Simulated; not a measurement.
**From PBE to G0W0: GeS (Pnma)**

Aim: the quasiparticle gap of GeS (Pnma), starting from PBE.

Program: an electronic-structure code. Level of theory: PBE, then G0W0 on it, plane waves, PAW. Results are calculated unless marked as measured.

**The experiments to reproduce.**

- Gap 1.78 eV: optical gap: neutral exciton X, direct transition at Gamma, polarized along armchair; exciton binding not added; photoluminescence and reflectance contrast; 5 K; bulk crystal (“Anisotropic Optical and Vibrational Properties of GeS”, 2021, pmc:8624986).

- Gap 1.778 eV: optical gap: free neutral exciton (X) energy extrapolated to 0 K, armchair polarized, from PL; temperature-dependent photoluminescence, O'Donnell fit; 0 K; bulk crystal (about 50 nm thick flake encapsulated in h-BN) (“Optical properties of orthorhombic germanium sulfide: Unveiling the Anisotropic Nature of Wannier Exciton”, 2023, arxiv:2305.00174).

## (1) The structure

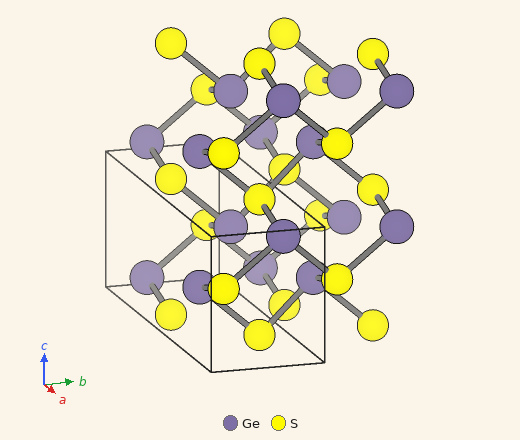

Start, viewed slightly off an axis; germanium purple, sulfur yellow. 1×2×2 cells are drawn. Some periodic images of atoms are drawn too.

The cell and positions come from the Crystallography Open Database and are kept as given unless a step says otherwise. The default PAW set here is soft_2. Its files were made with PBE.

## (2) Bands along the symmetry lines

Levels along a band path and on the mesh show where this functional puts the band edges.

This step: DFT, PBE, plane waves, PAW.

Input file input.yaml:

```yaml
crystal:
  lattice:
    - [10.481, 0.0, 0.0]
    - [0.0, 3.646, 0.0]
    - [0.0, 0.0, 4.299]
  atoms:
    - { symbol: Ge, position: [0.1221, 0.25, 0.1277] }
    - { symbol: Ge, position: [0.3779, 0.75, 0.6277] }
    - { symbol: Ge, position: [0.6221, 0.25, 0.3723] }
    - { symbol: Ge, position: [0.8779, 0.75, 0.8723] }
    - { symbol: S, position: [0.8495, 0.25, 0.5023] }
    - { symbol: S, position: [0.6505, 0.75, 0.0023] }
    - { symbol: S, position: [0.3495, 0.25, 0.9977] }
    - { symbol: S, position: [0.1505, 0.75, 0.4977] }
kpoints:
  mp_grid: { grid: [2, 6, 6] }
  band_path:
    path:
      - [[0.0, 0.0, 0.0], [0.5, 0.0, 0.0], [0.5, 0.5, 0.0], [0.0, 0.5, 0.0], [0.0, 0.0, 0.0], [0.0, 0.0, 0.5], [0.5, 0.0, 0.5], [0.5, 0.5, 0.5], [0.0, 0.5, 0.5], [0.0, 0.0, 0.5]]
      - [[0.5, 0.0, 0.0], [0.5, 0.0, 0.5]]
      - [[0.0, 0.5, 0.0], [0.0, 0.5, 0.5]]
      - [[0.5, 0.5, 0.0], [0.5, 0.5, 0.5]]
    npoints: 10
hamiltonian:
  xc: pbe
scf:
  occupations: { method: fermi_dirac, width: 0.02 }
  n_extra_bands: 6
output:
  eigenvalues: true
  write_density: true
  write_potential: true
  elf: true
  volumetric_format: npy
```

Run with:

```bash
> dft run input.yaml --threads 2 --pin off --max-ram 92160MiB --backend cuda --events-out ev --progress --plain --runs-dir out --devices 1 --max-vram 13GiB  # rebuilt from the run's record
```

Numbers of over 12 decimals in the logs are rounded to 6 here.

The program printed:

```text
scf.n_extra_bands = 6 over 40 filled bands (N_el = 80.0): the run solves 46 bands
GPUs: using 1 of 1 available (devices: 1).
Engine: dft, x86_64-unknown-linux-gnu
Pseudopotentials: kind: paw
Pseudopotential: Ge, paw, valence charge 14, recommended cutoff 420 eV (normal), Ge.paw
Pseudopotential: S, paw, valence charge 6, recommended cutoff 420 eV (normal), S.paw
Functional definition: PBE
  parameter kappa = 0.804
  parameter beta = 0.066725
  exchange = pbe_x(kappa = kappa, mu = beta*pi^2/3)
  correlation = pbe_c(beta = beta)
device memory: the entry about to start is reckoned to put 2.9 GiB on a device that reports 73.7 GiB free (of which the cap on the GPU budget leaves the run 13.0 GiB)
GPU FFT provider: cuFFT
GPU libraries: cuBLAS 13.8.2, cuFFT 12.4.0, cuSOLVER 12.3.4
Crystal: 8 atoms, lattice volume = 164.281 Å³
Basis set: ecut = 420 eV, 3225 PW (Γ)
Bands: 46, of which v1, the nominal top of the filled ones, is band 40 counted from 1 (39 counted from 0)
Symmetry: 8 space group operations
Space group: Pnma (ITA 62), of the structure as read, at distance tolerance 5.5e-5 Å
k-points: 32 of 72
Non-local potential: Ge, projectors of the file, l = 0: 2, l = 1: 2, l = 2: 3, l = 3: 1
Non-local potential: S, projectors of the file, l = 0: 2, l = 1: 2, l = 2: 2
PAW form: soft (Blöchl's): semilocal exchange-correlation on the pseudo side does not see the compensation charge
PAW one-centre angular grid: Ge, 590 points (default); XC on 64 Gauss nodes
PAW one-centre angular grid: S, 110 points (default); XC on 64 Gauss nodes
Initial density: superposition of atomic densities (neutral atoms: chi_scale 0, normalization atom), corrected by the library's trained network
Initial wavefunctions: pseudopotential atomic-orbital guess
GPU buffer pool allocated for 54000 grid points (all kernels)
GPU transforms: local potential and band sums: pruned to the plane-wave sphere, on 72×25×30
Functional: x = pbe(κ = 0.804, μ = 0.219515), c = pbe(β = 0.066725)
SCF iter   1: F=—  HF=-20790.246633 eV  |F-HF|=—  |Δ(HF+E_count)|=         —  Δρ=1.80e-3  dr2=8.89e-3  ethr=1.77e-3  ⟨swp⟩=6.8  Hψ=5686  notcnv=0
preconditioner: auto → Resta (q_TF=auto, 2.420 Å⁻¹)  ε∞=3.1  [insulator: Δε(μ)=1.106 eV  Ē_g=17.895 eV  σ=0.020 eV  W_gap=1.00  n_scr=44 (ndim 8)  ℏωp=25.9 eV  f_vac=0.000  D(μ)=0.00/eV (n_scr^D=0)  ε∞_Penn≈3.1]
SCF iter   2: F=—  HF=-20790.243425 eV  |F-HF|=—  |Δ(HF+E_count)|=   3.21e-3  Δρ=7.71e-4  dr2=9.42e-4  ethr=1.11e-5  ⟨swp⟩=2.3  Hψ=2276  notcnv=0  defer=32
SCF iter   3: F=—  HF=-20790.243792 eV  |F-HF|=—  |Δ(HF+E_count)|=   3.67e-4  Δρ=2.79e-4  dr2=9.20e-5  ethr=1.18e-6  ⟨swp⟩=2.6  Hψ=2384  notcnv=0  defer=32
SCF iter   4: F=—  HF=-20790.243893 eV  |F-HF|=—  |Δ(HF+E_count)|=   1.01e-4  Δρ=8.27e-5  dr2=8.40e-6  ethr=1.15e-7  ⟨swp⟩=2.0  Hψ=2720  notcnv=0  defer=32
SCF iter   5: F=—  HF=-20790.243895 eV  |F-HF|=—  |Δ(HF+E_count)|=   2.21e-6  Δρ=2.35e-5  dr2=8.06e-7  ethr=1.05e-8  ⟨swp⟩=2.0  Hψ=2720  notcnv=0  defer=32
SCF iter   6: F=-20790.243896 eV  HF=-20790.243896 eV  |F-HF|=9.87e-8  |Δ(HF+E_count)|=   6.71e-7  Δρ=7.34e-6  dr2=6.44e-8  ethr=1.25e-10  ⟨swp⟩=7.9  Hψ=4484  notcnv=0
SCF 1 converged in 6 iterations: F = -20790.243896 eV  dr2 = 6.44e-8
  greatest PAW one-centre occupation: 0.998 electrons in one spin orbital (limit 2), on the Ge atom at site 3 (counted from 0), in its partial waves of l = 2
device memory: the entry about to start is reckoned to put 2.0 GiB on a device that reports 76.5 GiB free (of which the cap on the GPU budget leaves the run 13.0 GiB)
NSCF: frozen V_eff on 124 k-points
SCF converged after 6 iterations
Free energy (F): -20790.243896 eV
Harris-Foulkes:  -20790.243896 eV  (|F-HF|=9.87e-8)
Internal energy: -20790.243896 eV  (E = F + TS)
E sigma→0 (E₀):  -20790.243896 eV
Fermi energy:    8.135246 eV
--- Per-component energies (eV) ---
  E_band       = -599.318769
  E_kinetic    = 865.627913
  E_local      = -10258.203741  (includes V_loc(G=0)·N_el)
  E_nonlocal   = 1772.310993
  E_hartree    = 4431.901900
  E_xc         = -689.977206
  E_vxc        = -606.312579  (∫ρ·V_xc dr)
  E_paw        = -10461.828562  (= ΣΔE_a)
  E_vpaw       = -1236.544266  (= ΣTr[D̂ρ^β])
  E_aug_tail   = 0.001344  (compensation charges beyond the density's cutoff)
  E_ewald      = -6450.076537
  E_smearing   = -0.000000  (= −TS)
  E_closure    = 0.000000  (closes the sum)
  Σ components = -20790.243896   (vs F -20790.243896, Δ=0.00e0)
--- Band table (eV; the first three rows and the last of 32) ---
  k-point 0: bands = [... 36 lower, 5.9018, 6.7191, 6.7272, 7.5678, 8.6943, 10.1432, 10.3491, 10.6185, ... 2 higher]
  k-point 1: bands = [... 36 lower, 5.9876, 6.2600, 7.1549, 7.4597, 8.8337, 9.9540, 10.3707, 10.4353, ... 2 higher]
  k-point 2: bands = [... 36 lower, 5.9744, 7.1021, 7.1693, 7.5414, 9.1554, 9.4744, 9.6899, 10.1499, ... 2 higher]
  k-point 31: bands = [... 36 lower, 6.1320, 6.1320, 6.1320, 6.1320, 10.4098, 10.4098, 10.4098, 10.4098, ... 2 higher]
```

It took 7.4 s on 1 × NVIDIA H100 80GB HBM3 (shared by 6 runs) with 2 threads of AMD EPYC 7R13 (Zen 3), shared host; peak memory 1 GiB.

This step gave:

```
filled bands         : 40
gap                  : 1.123 eV
valence top at       : k = (0.000, 0.000, 0.300)
conduction bottom at : Γ
least direct gap     : 1.126 eV
```

Over mesh and path the gap is 1.123 eV, from k = (0.000, 0.000, 0.300) to k = Γ. The least direct gap found is 1.126 eV, at k = Γ. On the 2×6×6 mesh alone the same run gives 1.126 eV, so that mesh misses an edge of PBE: 1.126 − 1.123 = +0.003 eV.

The electronic bands at the labelled points (eV, zero at the top of the highest nominally filled band):

| point | band 37 | band 38 | band 39 | band 40 | band 41 | band 42 | band 43 | band 44 |
| --- | --- | --- | --- | --- | --- | --- | --- | --- |
| Γ | -1.67 | -0.85 | -0.84 | 0.00 | 1.12 | 2.57 | 2.78 | 3.05 |
| X | -1.91 | -1.91 | -0.37 | -0.37 | 2.41 | 2.41 | 2.62 | 2.62 |
| S | -1.48 | -1.48 | -1.48 | -1.48 | 1.83 | 1.83 | 1.83 | 1.83 |
| Y | -1.45 | -1.45 | -1.11 | -1.11 | 1.56 | 1.56 | 1.59 | 1.59 |
| Γ | -1.67 | -0.85 | -0.84 | 0.00 | 1.12 | 2.57 | 2.78 | 3.05 |
| Z | -0.96 | -0.96 | -0.19 | -0.19 | 1.73 | 1.73 | 2.60 | 2.60 |
| U | -0.73 | -0.73 | -0.22 | -0.22 | 1.71 | 1.71 | 2.46 | 2.46 |
| R | -1.44 | -1.44 | -1.44 | -1.44 | 2.84 | 2.84 | 2.84 | 2.84 |
| T | -2.18 | -2.18 | -1.38 | -1.38 | 3.15 | 3.15 | 3.33 | 3.33 |
| Z | -0.96 | -0.96 | -0.19 | -0.19 | 1.73 | 1.73 | 2.60 | 2.60 |
| jump to X | -1.91 | -1.91 | -0.37 | -0.37 | 2.41 | 2.41 | 2.62 | 2.62 |
| U | -0.73 | -0.73 | -0.22 | -0.22 | 1.71 | 1.71 | 2.46 | 2.46 |
| jump to Y | -1.45 | -1.45 | -1.11 | -1.11 | 1.56 | 1.56 | 1.59 | 1.59 |
| T | -2.18 | -2.18 | -1.38 | -1.38 | 3.15 | 3.15 | 3.33 | 3.33 |
| jump to S | -1.48 | -1.48 | -1.48 | -1.48 | 1.83 | 1.83 | 1.83 | 1.83 |
| R | -1.44 | -1.44 | -1.44 | -1.44 | 2.84 | 2.84 | 2.84 | 2.84 |

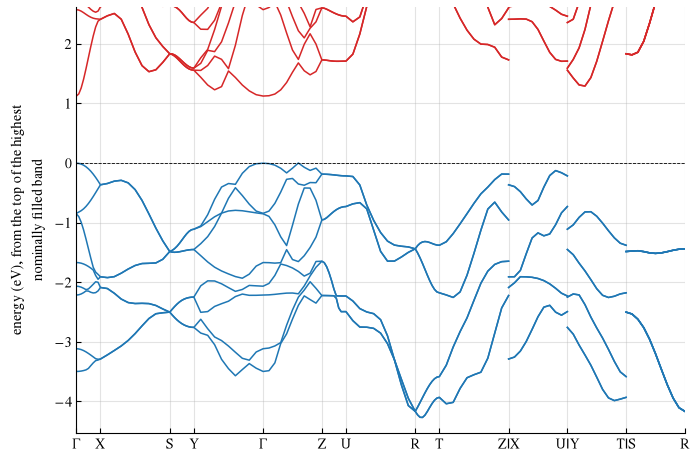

Electronic bands along the path; lines of filled and empty bands in two colours.

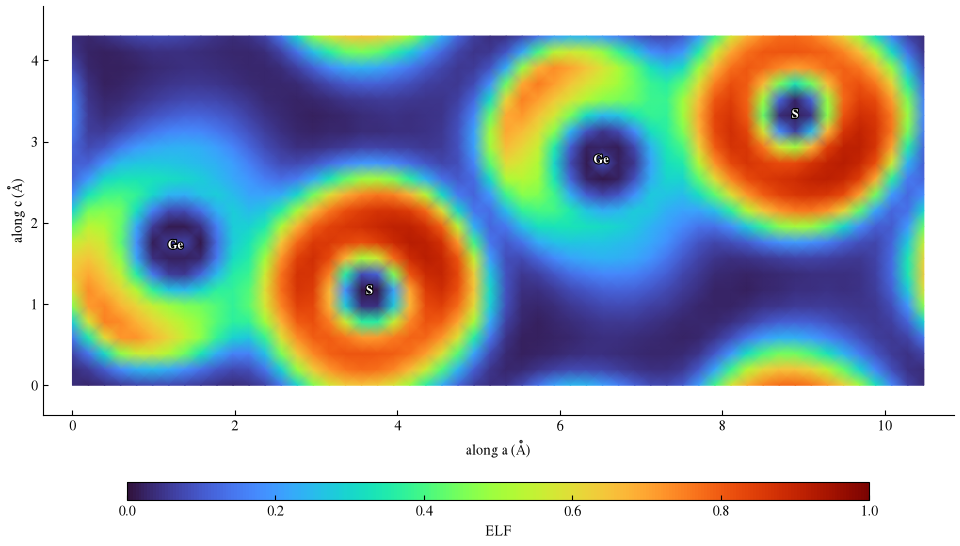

ELF in the ac plane at fractional y = 0.250, with atoms of Ge and S within 0.2 Å of it. It is the smooth field of the valence electrons, not physical close to the nuclei. The map starts off the cell's origin, so that atoms lie inside it.

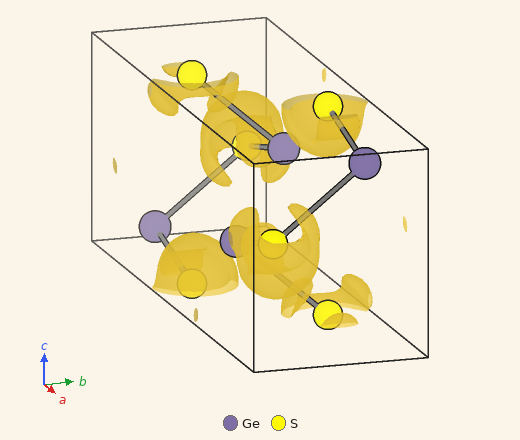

Surface of ELF = 0.84.

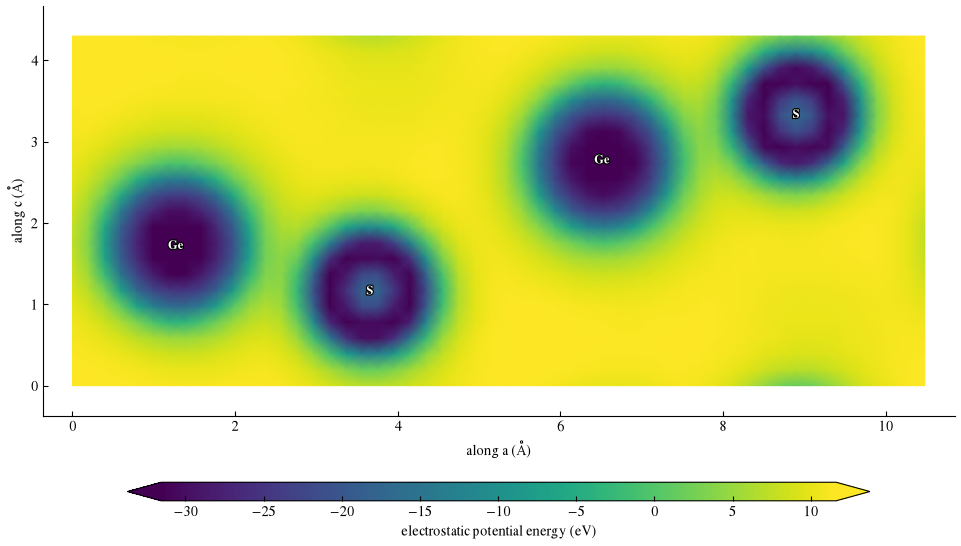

Electrostatic potential energy in the ac plane at fractional y = 0.250, with atoms of Ge and S within 0.2 Å of it. With pseudopotentials it is smooth inside the atoms' cores, unlike the true potential. The map starts off the cell's origin, so that atoms lie inside it.

[end of part 1 of 2]

[Paths, hosts, dates, memory and timing lines, banners, echoed tables and standing remarks are left out of the program output.]

[Logs are printed without paths, hosts, clocks, repeated set-up lines and the standing remarks that a program may print on its own settings, such as how far it seeks lower states.]

[Runs of the session that timed out or met a known fault of the program may be left out.]

[Cells called generated may have been cut or substituted from an entry of the Crystallography Open Database or the Materials Project.]

[Hosts, paths, dates, database ids (printed as entryN), source tags and the programs' standing remarks are cut or masked in the printed files.]

[Where an RPA ε∞ is given, it is that of the G0W0 mesh and is not shown converged in it. Names of k-points follow the symmetry that the program found, which can be lower than the space group named. Band edges on a path are those of the sampled points; other points can move an edge, and change direct to indirect where valleys lie close.]

[Hybrid gaps are those of their k-mesh and are not shown converged in it.]
